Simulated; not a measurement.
# Sr_Cd in SrCd2P2 (P-3m1), charge 0, part 2 of 2

How does the lattice of SrCd2P2 (P-3m1) respond to Sr_Cd at charge 0, and which states lie at the filling edge? The model is a cell of 40 host atoms with 1 Cd taken out and 1 Sr put in.

Plane-wave PAW DFT, PBEsol; relaxation and single points of a defect supercell.

So far: The structure; Relaxation, PBEsol.

### 3. Levels and charges at this geometry

Level of this step: plane-wave PAW DFT, PBEsol; single point of a neutral defect supercell on the structure relaxed with PBEsol.

The relaxed structure is kept and the sampling changed to a 2×2×2 shifted mesh. This run also reports how far each state near the gap is spread.

The sampling is now a 2×2×2 shifted mesh.

File q0.point/input.yaml:

```yaml
crystal:
  checkpoint: "../q0.relax.run"
  host: checkpoint
basis:
  ecutwfc: 420
  xc_grid: 2
hamiltonian:
  xc: pbesol
kpoints:
  mp_grid: { grid: [2, 2, 2], shift: [0.5, 0.5, 0.5] }
scf:
  occupations: { method: fermi_dirac, width: 0.01 }
  max_iter: 60
output:
  forces: true
  eigenvalues: true
  charged_corrections:
    epsilon: [12.07, 12.07, 10.95]
    static_epsilon: [18.72, 18.72, 23.61]
    defect_position: [0.333333, 0.666667, 0.682564]
  eigenstates: { localisation: true }
  populations: true
  band_densities: [{ bands: [v1, v1] }, { bands: [c1, c1] }]
  write_density: true
  write_potential: true
  volumetric_format: npy
checkpoint:
  read: "../q0.relax.run"
  write: "../q0.point.run"
  compress: false
  write_wavefunctions: false
  write_every: 100000
```

Started as:

```bash
dft run input.yaml --threads 4 --pin off --max-ram 6594MiB --backend cpu --events-out ev --progress --plain --runs-dir out
```

Numbers of over 12 decimals in the logs are rounded to 6 here.

Log:

```text
[...]
crystal.checkpoint: the structure is that of <dir>, a `relax` run, at its step 7: its result, under pbesol at a charge of 0 e; 40 atoms read, 0 with a starting moment; crystal.structure_sha256 for this input is
[...]
Crystal: 40 atoms, lattice volume = 924.281 Å³
Basis set: ecut = 420 eV, 18007 PW (Γ), exchange–correlation on 120×120×200 points (8 copies of the dense FFT grid, shifted against one another)
Bands: 282, of which v1, the nominal top of the filled ones, is band 235 counted from 1 (234 counted from 0)
Symmetry: 1 space group operations
[...]
k-points: 4 of 8 (time reversal used)
[...]
Stability of the state it starts from, as read at its close in the unpolarized treatment: not read negative (Ritz values of 1 − χ₀K, real part plus size of imaginary part, from 1.1 to 1.6, by its mixing steps under no symmetry)
[...]
iter 1 solved again at ethr=3.30e-5 eV; its pass at ethr=3.10e-3 eV (dr2=1.55e-1 eV) is discarded
[...]
SCF iter   8: F=-166056.946264 eV  HF=-166056.946264 eV  |F-HF|=3.33e-8  |Δ(HF+E_count)|=   3.04e-7  Δρ=2.07e-6  dr2=7.48e-8  ethr=2.13e-11  ⟨swp⟩=17.8  Hψ=9454  notcnv=0
SCF 1 converged in 8 iterations: F = -166056.946264 eV  dr2 = 7.48e-8
[...]
SCF converged after 8 iterations
Free energy (F): -166056.946264 eV
[...]
Internal energy: -166056.946264 eV  (E = F + TS)
E sigma→0 (E₀):  -166056.946264 eV
Fermi energy:    10.265001 eV
[...]
--- Forces (eV/Å), atoms counted from 1 ---
  atom   1  Sr    -0.01294920     0.00435897    -0.00552834
  atom   2  Cd     0.11772109    -0.07758453    -0.06200264
  [... 4 atoms left out ...]
  atom   7  Cd     0.08261393    -0.06917168    -0.06680648
  [... 2 atoms left out ...]
  atom  10  P     -0.11666446     0.02732490     0.07091408
  [... 5 atoms left out ...]
  atom  16  Sr    -0.00529763    -0.01854575    -0.00151540
  atom  17  Cd     0.13179778    -0.08418488    -0.07299353
  atom  18  Sr     0.20427742    -0.14204470    -0.23218231
  atom  19  P     -0.12240385     0.09795270     0.20898431
  atom  20  P      0.11668207    -0.07199403    -0.16881413
  [... 5 atoms left out ...]
  atom  26  Sr     0.00261664    -0.00377360     0.00801566
  [... 10 atoms left out ...]
  atom  37  Cd     0.08887556    -0.05573872    -0.06778794
  [... 2 atoms left out ...]
  atom  40  P     -0.04947073     0.12632393     0.05773190
  max |Σ_I F_I| component: 3.18e-5 eV/Å
--- Band table (eV) ---
[...]
[... further k-points left out ...]
--- Löwdin populations: 40 sites ---
  site symbol       q [e]
     0     Sr      8.4665
     1     Cd     18.8278
  [... 4 atoms left out ...]
     6     Cd     18.8547
  [... 2 atoms left out ...]
     9      P      6.5809
  [... 5 atoms left out ...]
    15     Sr      8.4672
    16     Cd     18.8592
    17     Sr      8.5034
    18      P      6.5440
    19      P      6.5966
  [... 5 atoms left out ...]
    25     Sr      8.4672
  [... 10 atoms left out ...]
    36     Cd     18.8559
  [... 2 atoms left out ...]
    39      P      6.5810
  spilling = 0.014158 (of n_electrons = 470.000000)
--- Band densities, each state counted as filled ---
  window                                       electrons  max residual (eV)  cut levels
  bands: [v1, v1]                               2.000000             2.2e-9           0
  bands: [c1, c1]                               2.000000             2.0e-4           0
```

Elapsed: 46 s, on 4 threads of Intel Xeon Platinum 8488C (Sapphire Rapids), shared host; peak memory 4.6 GiB; 2.8 min of CPU time.

Reading the cycles: dr2 is the Hartree energy of the density residual (eV), the measure of convergence; HF is the Harris–Foulkes estimate of the energy, which meets the free energy F at convergence.

Under PBEsol at a 2×2×2 shifted mesh the largest force component on this structure is 0.23 eV/Å, so it isn't at rest in these settings.

States next to the filling edge at the first k-point, on the run's own zero (eigenstates.tsv). The participation number counts the atoms that a state is spread over, of 40; bands count from 0.

| spin | band | energy (eV) | occupation | participation | largest share on | share |
| --- | --- | --- | --- | --- | --- | --- |
| both | 229 | 8.812 | 2.00 | 25.4 | P25 | 0.07 |
| both | 230 | 8.840 | 2.00 | 21.6 | P15 | 0.09 |
| both | 231 | 8.928 | 2.00 | 23.1 | P40 | 0.09 |
| both | 232 | 8.992 | 2.00 | 24.3 | P40 | 0.08 |
| both | 233 | 9.094 | 2.00 | 10.2 | P20 | 0.19 |
| both | 234 | 9.348 | 2.00 | 25.3 | P20 | 0.08 |
| both | 235 | 11.586 | 0.00 | 27.5 | Sr18 | 0.07 |
| both | 236 | 11.681 | 0.00 | 29.5 | Sr18 | 0.08 |
| both | 237 | 11.723 | 0.00 | 32.7 | Sr1 | 0.06 |
| both | 238 | 11.763 | 0.00 | 34.7 | Sr1 | 0.04 |
| both | 239 | 11.834 | 0.00 | 34.2 | Sr11 | 0.05 |

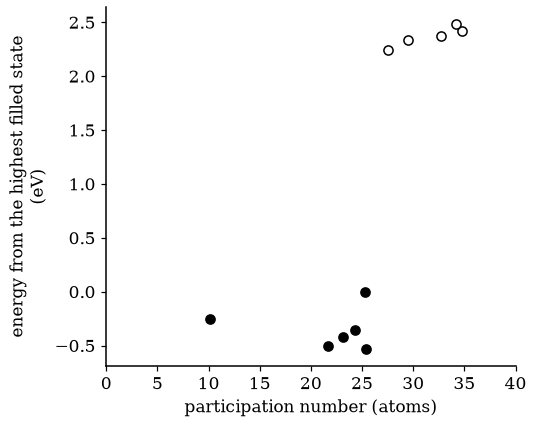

States next to the filling edge at the first k-point: energy against spread. Filled marks are occupied, open marks empty.

Under PBEsol at the first k-point of a 2×2×2 shifted mesh, the highest filled state is spread over 25 of 40 atoms, and the lowest empty one, 2.24 eV above it, is spread over 28 of 40 atoms.

Löwdin populations of the atoms near the centre, and their excess over far atoms of the same element, which can also hold differences between inequivalent host sites (the log counts sites from 0):

| atom | distance from the centre (Å) | electrons | excess |
| --- | --- | --- | --- |
| Sr18 | 0.12 | 8.503 | 0.036 |
| P40 | 2.72 | 6.581 | 0.051 |
| P10 | 2.73 | 6.581 | 0.051 |
| P20 | 2.80 | 6.597 | 0.067 |
| P19 | 2.86 | 6.544 | 0.014 |
| Cd37 | 3.22 | 18.856 | 0.030 |
| Cd7 | 3.22 | 18.855 | 0.028 |
| Cd17 | 3.29 | 18.859 | 0.033 |

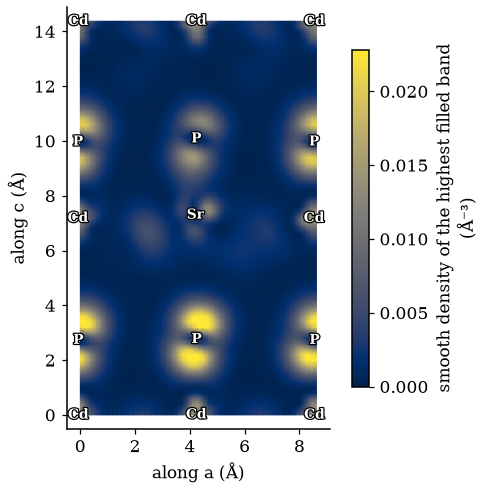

Smooth density of the highest filled band in the ac plane at fractional y = 0.667, through the centre, with atoms of Cd and P and Sr within 0.45 Å of it.

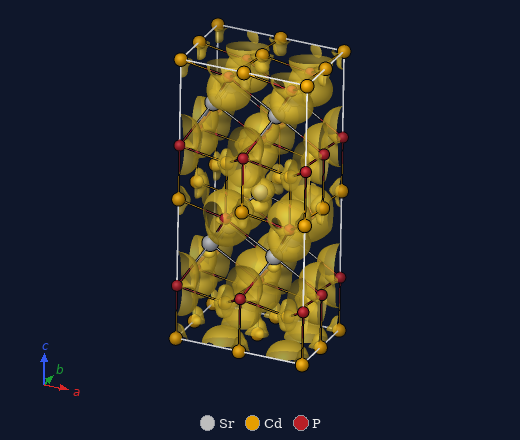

Surface of smooth density of the highest filled band = 0.0031 Å⁻³, which holds about 70 % of the integral of its size. Bonds to atoms that aren't drawn are left out.

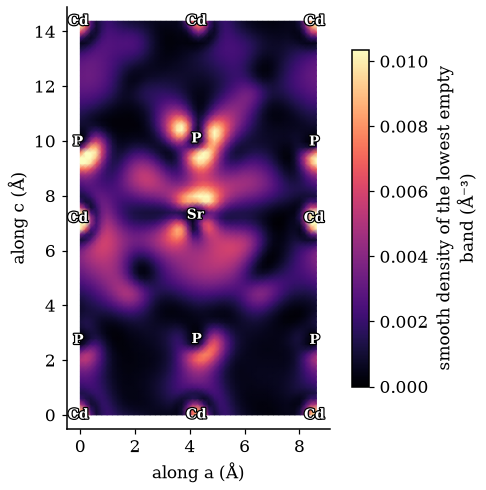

Smooth density of the lowest empty band in the ac plane at fractional y = 0.667, through the centre, with atoms of Cd and P and Sr within 0.45 Å of it.

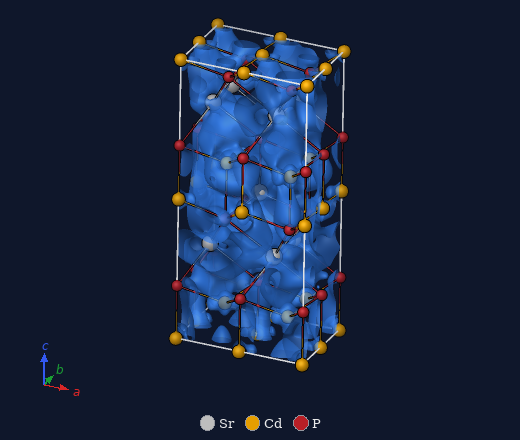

Surface of smooth density of the lowest empty band = 0.0021 Å⁻³, which holds about 70 % of the integral of its size. Bonds to atoms that aren't drawn are left out.

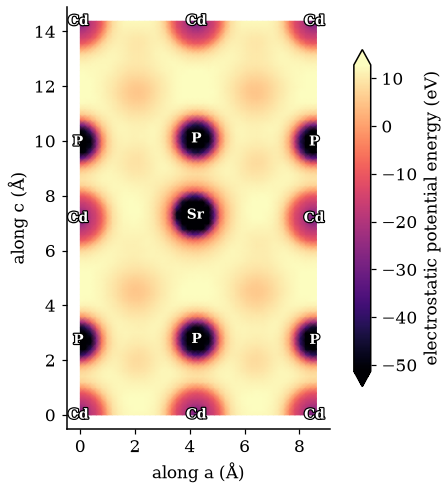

Electrostatic potential energy in the ac plane at fractional y = 0.667, through the centre, with atoms of Cd and P and Sr within 0.45 Å of it. With pseudopotentials it is smooth inside the atoms' cores, unlike the true potential.

### 4. A twin run

The first relaxation is repeated from another random start, with a change in its input.

File q0.try1/input.yaml:

```yaml
crystal:
  lattice:
    - [4.30924415, 0.0, 0.0]
    - [-2.15462207, 3.7319149, 0.0]
    - [0.0, 0.0, 7.18424643]
  atoms:
    - { symbol: Sr, position: [0.0, 0.0, 0.0] }
    - { symbol: Cd, position: [0.33333333, 0.66666667, 0.63515045] }
    - { symbol: Cd, position: [0.66666667, 0.33333333, 0.36484955] }
    - { symbol: P, position: [0.66666667, 0.33333333, 0.74745951] }
    - { symbol: P, position: [0.33333333, 0.66666667, 0.25254049] }
  supercell: [2, 2, 2]
  defects: [{ substitution: { at: 17, symbol: Sr } }]
basis:
  ecutwfc: 420
  xc_grid: 2
hamiltonian:
  xc: pbesol
kpoints:
  mp_grid: { grid: [1, 1, 1], shift: [0.25, 0.25, 0.25] }
scf:
  occupations: { method: fixed }
  max_iter: 60
output:
  forces: true
  charged_corrections:
    epsilon: [12.07, 12.07, 10.95]
    static_epsilon: [18.72, 18.72, 23.61]
    defect_position: [0.333333, 0.666667, 0.682564]
relax:
  f_tol: 0.2
  max_steps: 40
  random_displacement: { amplitude: 0.05, seed: 9893 }
```

Log:

```text
[...]
Crystal: 40 atoms, lattice volume = 924.281 Å³
Basis set: ecut = 420 eV, 18007 PW (Γ), exchange–correlation on 120×120×200 points (8 copies of the dense FFT grid, shifted against one another)
Bands: 282, of which v1, the nominal top of the filled ones, is band 235 counted from 1 (234 counted from 0)
Symmetry: 1 space group operations
k-points: 1
[...]
SCF iter   1: F=—  HF=-166059.310272 eV  |F-HF|=—  |Δ(HF+E_count)|=         —  Δρ=7.39e-3  dr2=8.87e-1  ethr=1.77e-3  ⟨swp⟩=7.0  Hψ=990  notcnv=0  defer=44
[...]
SCF iter   6: F=-166059.056651 eV  HF=-166059.056660 eV  |F-HF|=9.73e-6  |Δ(HF+E_count)|=   7.05e-5  Δρ=4.78e-5  dr2=2.76e-5  ethr=2.13e-8  ⟨swp⟩=3.0  Hψ=1020  notcnv=0
SCF 1 converged in 6 iterations: F = -166059.056651 eV  dr2 = 2.76e-5
[...]
relax step   1: F+E_penalty+E_count = -166059.05665072 eV  Δ(F+E_penalty+E_count) = +0.000e0 eV  max|allowed force component| = 1.826e0 eV/Å  Δτ_max = 0.0000 Å  (6 SCF iters, dr2 threshold 1.00e-4 eV, accepted)
[...]
relax step   2: F+E_penalty+E_count = -166059.86391496 eV  Δ(F+E_penalty+E_count) = -8.073e-1 eV  max|allowed force component| = 4.525e-1 eV/Å  Δτ_max = 0.1949 Å  (6 SCF iters, dr2 threshold 1.00e-4 eV, accepted)
[...]
relax step   5: F+E_penalty+E_count = -166059.95389768 eV  Δ(F+E_penalty+E_count) = -9.893e-3 eV  max|allowed force component| = 2.683e-2 eV/Å  Δτ_max = 0.0332 Å  (6 SCF iters, accepted)
NSCF: frozen V_eff on 1 k-points
[...]
SCF converged after 6 iterations
Free energy (F): -166059.953898 eV
[...]
- { symbol: Cd, position: [0.333060, 0.164590, 0.181185] }
    - { symbol: P, position: [0.335663, 0.166437, 0.370307] }
    - { symbol: P, position: [0.165752, 0.334265, 0.129470] }
    - { symbol: Sr, position: [-0.001709, 0.002002, 0.498341] }
    - { symbol: Cd, position: [0.165433, 0.327603, 0.821571] }
    - { symbol: Cd, position: [0.335397, 0.167076, 0.681078] }
    - { symbol: P, position: [0.338305, 0.168700, 0.874501] }
    - { symbol: P, position: [0.162674, 0.320287, 0.622842] }
    - { symbol: Sr, position: [-0.000251, 0.499038, 0.002443] }
    - { symbol: Cd, position: [0.166385, 0.834494, 0.319429] }
    - { symbol: Cd, position: [0.333497, 0.665878, 0.181958] }
    - { symbol: P, position: [0.335106, 0.666725, 0.372587] }
    - { symbol: P, position: [0.164862, 0.833296, 0.128944] }
    - { symbol: Sr, position: [-0.004049, 0.498654, 0.497314] }
    - { symbol: Cd, position: [0.160086, 0.841445, 0.823621] }
    - { symbol: Sr, position: [0.328067, 0.672216, 0.688704] }
    - { symbol: P, position: [0.334261, 0.665617, 0.882225] }
    - { symbol: P, position: [0.154208, 0.845557, 0.623548] }
    - { symbol: Sr, position: [0.500855, -0.000236, 0.002546] }
    - { symbol: Cd, position: [0.666526, 0.334764, 0.317109] }
[...]
- { symbol: Sr, position: [0.502710, 0.005091, 0.496943] }
[...]
- { symbol: Sr, position: [0.500589, 0.499680, 0.003325] }
    - { symbol: Cd, position: [0.666615, 0.834776, 0.319570] }
    - { symbol: Cd, position: [0.833590, 0.665165, 0.181287] }
    - { symbol: P, position: [0.834344, 0.665411, 0.370433] }
    - { symbol: P, position: [0.665392, 0.833930, 0.129615] }
    - { symbol: Sr, position: [0.502580, 0.496904, 0.497274] }
    - { symbol: Cd, position: [0.672706, 0.835640, 0.821544] }
    - { symbol: Cd, position: [0.832133, 0.663848, 0.680915] }
    - { symbol: P, position: [0.832718, 0.663634, 0.874233] }
    - { symbol: P, position: [0.678832, 0.836242, 0.622635] }
[key lines of the parts left out:]
Fermi energy:    9.321661 eV
```

The job ended after 30 s (4 threads; peak memory 1.7 GiB; 1.9 min of CPU time).

What was changed: loose forces. The energy moves by 0.3 meV alone, so this change doesn't matter here.

From the caveats of place-levels on the PBEsol run of this state at a 2×2×2 shifted mesh, each cut to its opening words:

- charge 0: its sublattices stand up to 0.0138 Å off the host's, which by the two runs' forces adds about -0.02 eV to its energy against the host's, and moves the band [...]
- charge 0: its displacements don't fall off away from the defect: farther atoms stand 0.037 Å off the host's places

### 5. Results

| Quantity | Value |
| --- | --- |
| charge | 0 |
| total moment | none, the run has no spin polarisation |
| energy gained in the first finished relaxation of this state as set up | 0.83 eV, from the randomly displaced start |
| largest displacement from the ideal sites | 0.19 Å |
| neighbours of Sr18 | P 2.75, P 2.78, P 2.79, P 2.79, Cd 3.17, Cd 3.20, Cd 3.20 Å |
| move of Sr18 off its site | 0.11 Å |
| highest filled state at the first k-point | spread over 25 of 40 atoms |
| lowest empty state at the first k-point | 2.24 eV above it, spread over 28 of 40 atoms |

**Reading.** At charge 0 the cell relaxes by 0.83 eV from its start (a figure that depends in part on that start) in its first finished relaxation; after the last one (PBEsol) atoms stand up to 0.19 Å from the ideal sites; at the first k-point the highest filled state is spread over 25 of 40 atoms and the lowest empty one lies 2.24 eV above it. place-levels (PBEsol) holds charge 0 at 0 μB, and puts (+1/0) at 0.00 eV (with band filling) and (0/−1) at 1.17 eV (with band filling) above the valence top, with a gap of 0.79 eV. The energy fell by 0.833 eV from the randomly displaced start; against the sites as typed, P20 ends farthest off, by 0.19 Å, once the mean shift is taken out. Limits: the images are only 8.6 Å apart; PBEsol makes the gap too small and tends to spread out bound carriers; spin–orbit coupling, which can matter with heavy atoms, is left out; force components of up to 0.23 eV/Å remain in a run at the final settings.

[Logs are printed without paths, hosts, clocks, repeated set-up lines and the standing remarks that a program may print on its own settings, such as how far it seeks lower states.]

[Hosts, paths, dates, database ids (printed as entryN), source tags and the programs' standing remarks are cut or masked in the printed files.]

[A defect's name tells the site on which it was built; relaxed atoms can leave that site.]

[For some hosts the program warned that the k-mesh of the response run may be too coarse for force constants and the static dielectric constant; such warnings are not shown here.]
